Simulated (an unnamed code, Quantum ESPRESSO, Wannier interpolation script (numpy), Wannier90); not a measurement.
# Si2Mo: intrinsic spin Hall effect, part 2 of 2

Wanted: a Wannier model of Si2Mo with spin–orbit coupling and its spin Hall conductivity.

Quantum ESPRESSO and Wannier90; PBE, plane waves, spinors with spin–orbit coupling; Wannier interpolation.

So far. Step 2 (Self-consistent run): The run, held to time reversal, converged; its Fermi energy lies at 16.04 eV on this program's zero.

The database entry behind the starting cell is an old determination (1927), so it need not match the best structure at ambient conditions.

**7. Check of the interpolation**

Level of this step: PBE plane-wave DFT on spinors with spin-orbit coupling, PseudoDojo norm-conserving fully relativistic potentials; Wannier interpolation (Wannier90).

Before any sum the model is held against the path.

Contents of w.win:

```
(the same file with)
geninterp = true
```

Started as:

```
> OMP_NUM_THREADS=1 postw90.x w > geninterp.out
```

What it wrote:

```text
[excerpt: banners, tables of k-points and intermediate centres left out]
                                    SYSTEM
                                    ------
                              Lattice Vectors (Ang)
                    a_1    -1.600000   1.600000   3.930500
                    a_2     1.600000  -1.600000   3.930500
                    a_3     1.600000   1.600000  -3.930500
                   Unit Cell Volume:      40.24832  (Ang^3)
                        Reciprocal-Space Vectors (Ang^-1)
                    b_1     0.000000   1.963495   0.799286
                    b_2     1.963495   0.000000   0.799286
                    b_3     1.963495   1.963495  -0.000000
 *----------------------------------------------------------------------------*
 |   Site       Fractional Coordinate          Cartesian Coordinate (Ang)     |
 +----------------------------------------------------------------------------+
 | si   1   0.33300   0.33300  -0.00000   |    0.00000  -0.00000   2.61771    |
 | si   2   0.66700   0.66700  -0.00000   |   -0.00000   0.00000   5.24329    |
 | mo   1   0.00000   0.00000   0.00000   |    0.00000   0.00000   0.00000    |
 *----------------------------------------------------------------------------*
 *-------------------------------- POSTW90 -----------------------------------*
 |  Number of Wannier Functions               :                34             |
 |  Number of electrons per state             :                 1             |
 |  Scissor shift applied to conduction bands :             0.000             |
 |  Number of valence bands                   :       not defined             |
 |  Fermi energy (eV)                         :             0.000             |
 |  Output verbosity (1=low, 5=high)          :                 1             |
[... cut ...]
 *----------------------------------------------------------------------------*
 *----------------------------------------------------------------------------*
 *------------------------Generic Band Interpolation--------------------------*
 |  Compute Properties at given k-points      :                 T             |
 |  Calculate band gradients                  :                 F             |
 |  Write data into a single file             :                 T             |
 *----------------------------------------------------------------------------*
 *---------------------------------- K-MESH ----------------------------------*
 +----------------------------------------------------------------------------+
 |                    Distance to Nearest-Neighbour Shells                    |
 |                    ------------------------------------                    |
 |          Shell             Distance (Ang^-1)          Multiplicity         |
 |          -----             -----------------          ------------         |
 +----------------------------------------------------------------------------+
 | The b-vectors are chosen automatically                                     |
 | The following shells are used:                       1,  2                 |
 +----------------------------------------------------------------------------+
 |                        Shell   # Nearest-Neighbours                        |
 |                        -----   --------------------                        |
 |                          1               2                                 |
 |                          2               8                                 |
 +----------------------------------------------------------------------------+
 | Completeness relation is fully satisfied [Eq. (B1), PRB 56, 12847 (1997)]  |
 +----------------------------------------------------------------------------+
 |                  b_k Vectors (Ang^-1) and Weights (Ang^2)                  |
 |                  ----------------------------------------                  |
 |            No.         b_k(x)      b_k(y)      b_k(z)        w_b           |
 |            ---        --------------------------------     --------        |
 +----------------------------------------------------------------------------+
 |                           b_k Directions (Ang^-1)                          |
 |                           -----------------------                          |
 |            No.           x           y           z                         |
 |            ---        --------------------------------                     |
 +----------------------------------------------------------------------------+
 Reading restart information from file w.chk :
 written on   at 19:58:28 ... done
 *---------------------------------------------------------------------------*
 |                      Generic Band Interpolation routines                  |
 *---------------------------------------------------------------------------*
 |                                All done.                                  |
 *---------------------------------------------------------------------------*
 *===========================================================================*
 *===========================================================================*
 All done: postw90 exiting
```

Hardware: 1 MPI rank of Intel Xeon at 2.70GHz, shared host.

Wannier model against the run's bands. Electronic bands along the path, in eV, zero at the Fermi level; # counts the bands kept:

```tsv
point	#9	#10	#11	#12	#13	#14	#15	#16
Γ	-2.57	-2.57	0.48	0.48	3.27	3.27	4.21	4.21
X	-3.00	-3.00	-1.08	-1.08	2.38	2.38	2.77	2.77
P	-2.04	-2.04	-1.96	-1.96	0.30	0.30	2.38	2.38
N	-2.44	-2.44	-0.45	-0.45	2.33	2.33	3.53	3.53
Γ	-2.57	-2.57	0.48	0.48	3.27	3.27	4.21	4.21
M	-0.52	-0.52	-0.48	-0.48	-0.42	-0.42	0.62	0.62
```

The same for DFT:

```tsv
point	#9	#10	#11	#12	#13	#14	#15	#16
Γ	-2.57	-2.57	0.48	0.48	3.12	3.12	3.18	3.18
X	-3.00	-3.00	-1.08	-1.08	2.38	2.38	2.77	2.77
P	-2.04	-2.04	-1.96	-1.96	0.28	0.28	2.38	2.38
N	-2.44	-2.44	-0.45	-0.45	2.33	2.33	3.08	3.08
Γ	-2.57	-2.57	0.48	0.48	3.12	3.12	3.18	3.18
M	-0.52	-0.52	-0.48	-0.48	-0.42	-0.42	0.62	0.62
```

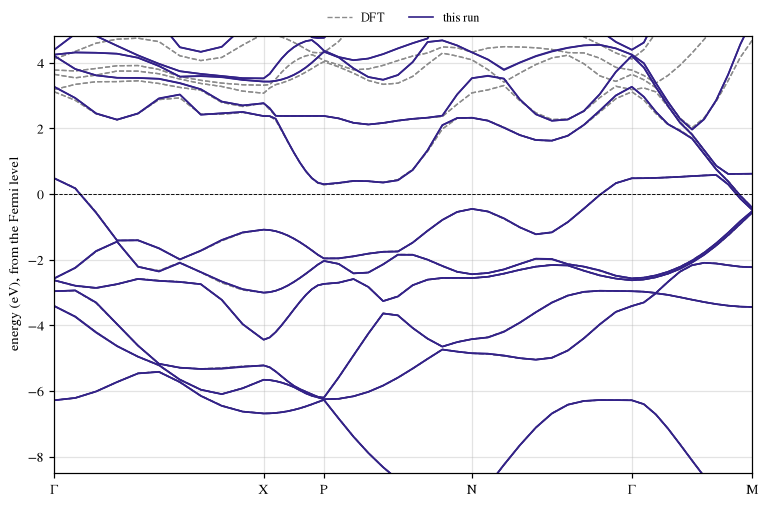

Electronic bands along the path; dashed: DFT.

Read from the output:

```
miss along the path near the Fermi energy, r.m.s.  : 0.008 eV
miss along the path near the Fermi energy, largest : 0.0326 eV
```

**8. Berry-phase sums**

Now the model is summed over the zone. Several meshes show the convergence; the finer ones use the symmetry of the state to skip equivalent points.

A script takes Wannier90's subspace and gauge as they are, with no iterations of its own, and reads the exact spin matrices. Pairs of states closer than 0.02 eV are damped in the spin and orbital sums (the key broadening serves the optics alone). Meshes are rounded to multiples of the Wannier mesh, and the results are averaged over the point group, which imposes its zeros and equalities. 

Contents of berry.in:

```
seed = w
model = wannier90
reduce_mesh = true
fermi_energy = 16.03773
temperature = 300
threads = 4
electrons = 14
meshes = 24 24 24  54 54 54  78 78 78
outer_window = 2.43 46.07
frozen_window = 2.43 19.04
broadening = 0.05
```

Started as:

```
> python berry.py berry.in
```

What it wrote:

```text
Wannier interpolation of Berry-phase quantities

 bands 70, functions 34, k-points 216 (6 6 6), neighbours 10
 states in the outer window: 56 to 68; frozen: 14 to 20
 subspace: Omega_I = 33.6905 A^2 [...]; least singular value of the projections 1.17e-01; [...]; share on the trial orbitals 0.9261
 total spread 42.6244 A^2
   n      centre (A)                     spread (A^2)
   1   -0.0001   -0.0007    4.4729     0.9068
   2   -0.0004    0.0002    4.4747     0.9029
   3    0.3936   -0.4070    5.5746     1.0220
   4    0.3982   -0.4029    5.5751     1.0235
   5    0.5013   -0.2651    2.2862     1.0256
   6   -0.5522   -0.1284    2.2869     1.0221
[...]
sums are averaged over 32 operations of the point group (16 with time reversal)
 Fermi level of the model for 14 electrons at 300 K: 16.0952 eV (+58 meV from the typed one)
 model ready after 22 s

 anomalous Hall conductivity at the Fermi level (S/cm)
   mesh            T = 0: yz          zx          xy    |  T: yz          zx          xy       seconds   points summed
   24   24   24          0.0         0.0         0.0  |         0.0         0.0         0.0      18.2     13824
   54   54   54          0.0         0.0         0.0  |         0.0         0.0         0.0      21.1     16200
   78   78   78          0.0         0.0         0.0  |         0.0         0.0         0.0      56.9     42336
 mesh 24 24 24: spin Hall z:xy x:yz y:zx     -82.8       0.0      -9.6; orbital    1980.5    2472.0    2707.3; Nernst   0.000   0.000   0.000
 mesh 54 54 54: spin Hall z:xy x:yz y:zx     -79.4       0.4      -5.9; orbital    1976.4    2472.4    2711.2; Nernst   0.000   0.000   0.000
 mesh 78 78 78: spin Hall z:xy x:yz y:zx     -79.0       0.5      -5.9; orbital    1976.1    2472.3    2711.7; Nernst   0.000   0.000   0.000
 largest part removed by the averaging on the shifted mesh 24 24 24 (noise of model and mesh): ahc 1, shc 3, ohc 11

 at the Fermi level, T = 300 K: states below 14.000, density of states 0.258 /eV a cell
[...]
plasma energies xx yy zz (eV):    2.294    2.294    2.873
[...]
spin Hall conductivity ((hbar/e) S/cm); rows current, columns field
   x         0.0        0.0        0.0
             0.0        0.0        0.5
             0.0        5.9        0.0
   y         0.0        0.0       -0.5
             0.0        0.0        0.0
            -5.9        0.0        0.0
   z         0.0      -79.0        0.0
            79.0        0.0        0.0
             0.0        0.0        0.0
 orbital (atom-centred) Hall conductivity ((hbar/e) S/cm); rows current, columns field
   x         0.0        0.0        0.0
             0.0        0.0     2472.3
             0.0    -2711.7        0.0
   y         0.0        0.0    -2472.3
             0.0        0.0        0.0
          2711.7        0.0        0.0
   z         0.0     1976.1        0.0
         -1976.1        0.0        0.0
             0.0        0.0        0.0
[...]
done after 118 s
```

Run time: 2 min. Hardware: 4 threads; peak memory 0.82 GiB.

Counting electrons on the dense mesh moves the Fermi energy by +58 meV from the typed one; the mesh and smearing of the self-consistent run and the miss of the model all enter. All sums of the script use the moved value.

The model follows the run's bands within 1.5 eV of the Fermi energy to 8 meV r.m.s. and 33 meV at worst, inside the 50 and 400 meV that were set as limits.

On the meshes from coarse to fine the spin Hall component z:xy at 300 K reads -83, -79 and -79 (hbar/e) S/cm. The last step changes it by under 1 %, so at the Fermi energy the sum has settled for this model.

T = 300 K, mesh [78, 78, 78]. The spin Hall conductivity by shift of the Fermi energy, zero at the neutral filling; values in (hbar/e) S/cm:

```tsv
shift of the Fermi energy (eV)	z:xy	x:yz	y:zx
-1.4	-126	-154	-135
-1.2	-87.7	-112	-89.3
-1.0	-72.1	-79.1	-62.4
-0.8	-64.6	-62.4	-45.3
-0.6	-48.4	-13.3	-11.2
-0.4	-92.4	-11	-9.7
-0.2	-88.5	-4.9	-10.5
0.0	-79.0	0.500	-5.90
0.2	-67.6	7.9	-0.5
0.4	-52.3	20.5	9.5
0.6	-41.1	35.0	33.1
0.8	-55.4	7.8	13.4
1.0	-86.1	-27.8	-21.1
1.2	-120	-20.4	-10.8
1.4	-146	-17.7	-3.90
```

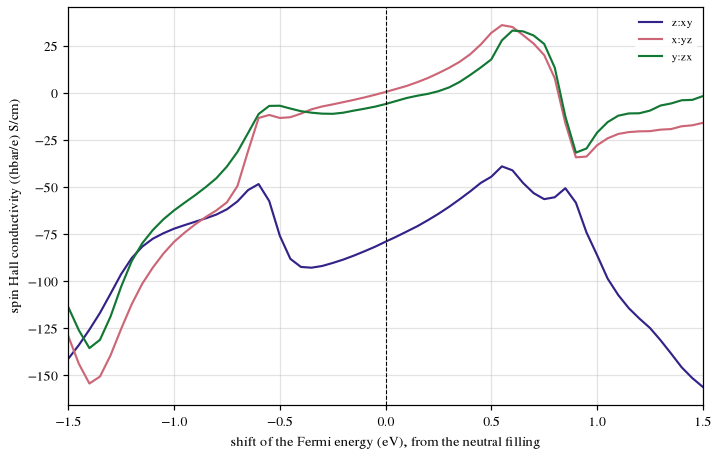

Spin Hall conductivity against shift of the Fermi energy.

**9. Spin Hall conductivity by postw90**

postw90 gives one component by its own formula, as a check of size and sign.

Contents of w.win:

```
(the same file with)
berry = true
berry_task = shc
shc_method = qiao
berry_kmesh = 18 18 18
shc_alpha = 2
shc_beta = 3
shc_gamma = 1
kubo_adpt_smr = false
kubo_smr_fixed_en_width = 0.05
fermi_energy_min = 15.0377
fermi_energy_max = 17.0377
fermi_energy_step = 0.1
```

Started as:

```
> OMP_NUM_THREADS=1 mpirun -n 4 postw90.x w > shc.out
```

What it wrote:

```text
[excerpt: banners, tables of k-points and intermediate centres left out]
                                    SYSTEM
                                    ------
                              Lattice Vectors (Ang)
                    a_1    -1.600000   1.600000   3.930500
                    a_2     1.600000  -1.600000   3.930500
                    a_3     1.600000   1.600000  -3.930500
                   Unit Cell Volume:      40.24832  (Ang^3)
                        Reciprocal-Space Vectors (Ang^-1)
                    b_1     0.000000   1.963495   0.799286
                    b_2     1.963495   0.000000   0.799286
                    b_3     1.963495   1.963495  -0.000000
 *----------------------------------------------------------------------------*
 |   Site       Fractional Coordinate          Cartesian Coordinate (Ang)     |
 +----------------------------------------------------------------------------+
 | si   1   0.33300   0.33300  -0.00000   |    0.00000  -0.00000   2.61771    |
 | si   2   0.66700   0.66700  -0.00000   |   -0.00000   0.00000   5.24329    |
 | mo   1   0.00000   0.00000   0.00000   |    0.00000   0.00000   0.00000    |
 *----------------------------------------------------------------------------*
 *-------------------------------- POSTW90 -----------------------------------*
 |  Number of Wannier Functions               :                34             |
 |  Number of electrons per state             :                 1             |
 |  Scissor shift applied to conduction bands :             0.000             |
 |  Number of valence bands                   :       not defined             |
 |  Fermi energy     :      21 steps from   15.038 to   17.038 eV             |
 |  Output verbosity (1=low, 5=high)          :                 1             |
[... cut ...]
 +----------------------------------------------------------------------------+
 | Completeness relation is fully satisfied [Eq. (B1), PRB 56, 12847 (1997)]  |
 +----------------------------------------------------------------------------+
 |                  b_k Vectors (Ang^-1) and Weights (Ang^2)                  |
 |                  ----------------------------------------                  |
 |            No.         b_k(x)      b_k(y)      b_k(z)        w_b           |
 |            ---        --------------------------------     --------        |
 +----------------------------------------------------------------------------+
 |                           b_k Directions (Ang^-1)                          |
 |                           -----------------------                          |
 |            No.           x           y           z                         |
 |            ---        --------------------------------                     |
 +----------------------------------------------------------------------------+
 Reading restart information from file w.chk :
 written on   at 19:58:28 ... done
 Reading overlaps from w.mmn in get_AA_R
 Reading spin matrices from w.spn in get_SS_R : Created
 Reading spin matrices from w.spn in get_SHC_R : Created
 Reading overlaps from w.mmn in get_SHC_R
 Properties calculated in module  b e r r y
   * Spin Hall Conductivity
     Qiao's SHC (Phys.Rev.B 98.214402)
     Fermi energy scan
 Calculation started
 Interpolation grid: 18 18 18
 Using fixed smearing
       fixed smearing width    0.050 eV
 Output data files related to Spin Hall conductivity:
   * w-shc-fermiscan.dat
 All done: postw90 exiting
```

T = 0 K, mesh [18, 18, 18]. Table of spin Hall conductivity, x:yz by shift of the Fermi energy, zero at the Fermi energy typed for the model:

```tsv
shift of the Fermi energy (eV)	spin Hall conductivity, x:yz ((hbar/e) S/cm)
-1.000	-54.9
-0.900	-100
-0.800	-35.9
-0.700	-38.1
-0.600	16.8
-0.500	-44.5
-0.400	-13.8
-0.300	-18.5
-0.200	-7.3
-0.100	-6.8
0.000	-3.6
0.100	-1.5
0.200	3.6
0.300	6.2
0.400	9.2
0.500	108
0.600	112
0.700	20.7
0.800	14
0.900	4
1.000	2.6
```

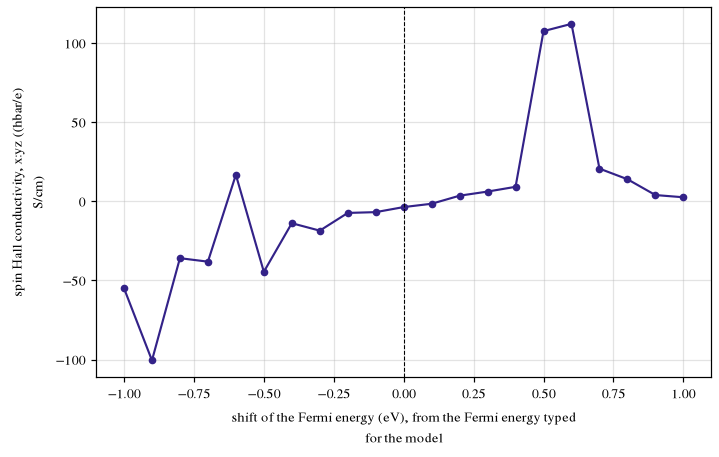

Spin Hall conductivity, x:yz, plotted against shift of the Fermi energy.

The scan is centred on the Fermi energy typed for the model. At zero temperature and on this coarse mesh it is a rough check: at zero shift it gives -3.6, and the dense sum at 300 K gave 0.5 for this component, at a Fermi energy moved by +58 meV. The two also damp close pairs of states differently (0.05 and 0.02 eV), which matters where spin–orbit splittings are that small.

**10. By hand**

The volume an atom is 13.42 Å³, and its cube root, d = 2.38 Å, serves as a length scale. One conductance quantum over that length gives (e²/h)/d = 3.874×10⁻⁵ S / 2.38×10⁻⁸ cm = 1628 S/cm. The computed -79 (ħ/e) × S/cm is -0.05 of that. For a sample with a resistivity of 50 μΩ cm (σ = 2×10⁴ S/cm, a value assumed for the example) the spin Hall angle, θ = (2e/ħ) σ_s/σ, would be 2 × -79/20000 = -0.79 %; authors who leave out the factor 2 quote half of that.

**11. Results**

```yaml
spin_hall_conductivity_z_xy_spin_current_field_at_300_k: -79 (hbar/e) S/cm
wannier_functions: 34, miss along the path 8 meV r.m.s. near the Fermi energy
```

**Reading.** The spin Hall conductivity z:xy is -79 (hbar/e) S/cm, a small value. Within ±1.0 eV this spin Hall component is largest in size, about -93, with the Fermi energy shifted by -0.35 eV; away from zero shift the mesh wasn't checked. Only the intrinsic part is computed; wherever there are carriers, scattering adds side-jump and skew parts of either sign.

[Logs and program files are shortened in this print: banners, set-up blocks, solver, clock and traceback lines can be left out without a mark of their own.]

[Logs are printed without paths, hosts, clocks, repeated set-up lines and the standing remarks that a program may print on its own settings, such as how far it seeks lower states.]

[Hosts, paths, dates, database ids (printed as entryN), source tags and the programs' standing remarks are cut or masked in the printed files.]

[Where a cell is said to come from a database of computed structures, the database is the Materials Project.]

[Lattice constants of own cells that a recipe calls measured were typed without a cited source.]

[This study's Quantum ESPRESSO runs used version 7.5.]
